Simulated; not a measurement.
# Neighbours in Na₂MoO₄, shell by shell

Na₂MoO₄, cubic, space group Fd3̄m (No. 227); a = 9.088 Å. The picture shows the structure after relaxing cell and atoms with PBEsol.

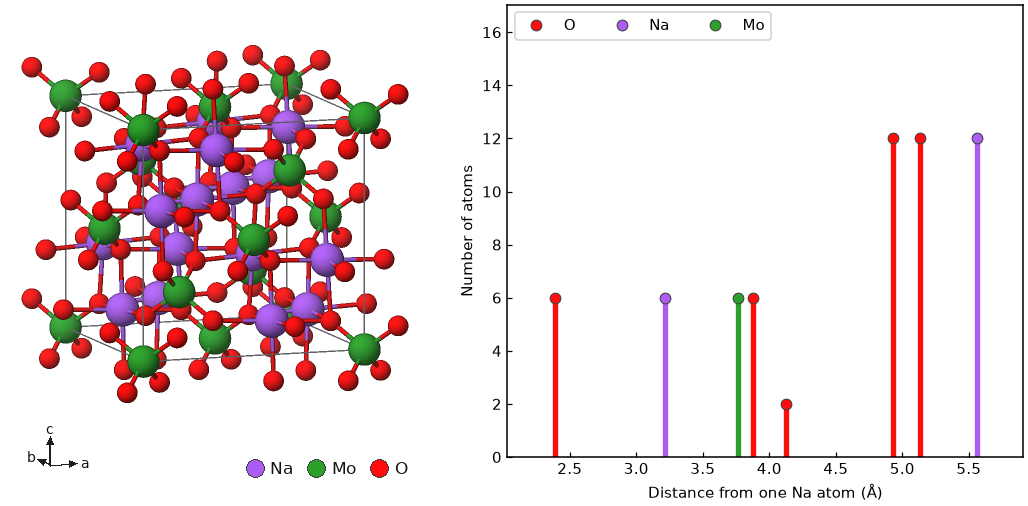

Counting outward from one Na, the atoms come in shells: 6 O at 2.39 Å, 6 Na at 3.21 Å, 6 Mo at 3.77 Å and 6 O at 3.87 Å. A pair distribution function has its peaks at these distances, each broadened by the atoms' motion. The nearest other Na atoms lie 3.21 Å away, 1.35 times as far as the first shell.

| distance (Å) | element | atoms |
| --- | --- | --- |
| 2.389 | O | 6 |
| 3.213 | Na | 6 |
| 3.768 | Mo | 6 |
| 3.875 | O | 6 |
| 4.128 | O | 2 |
| 4.932 | O | 12 |
| 5.133 | O | 12 |
| 5.565 | Na | 12 |

The run (cell relaxation, PBEsol, Na2MoO4, 14 atoms, k-mesh 3×3×3, cutoff 420 eV) took 4.9 s on 4 threads of Arm Neoverse V1, shared host.
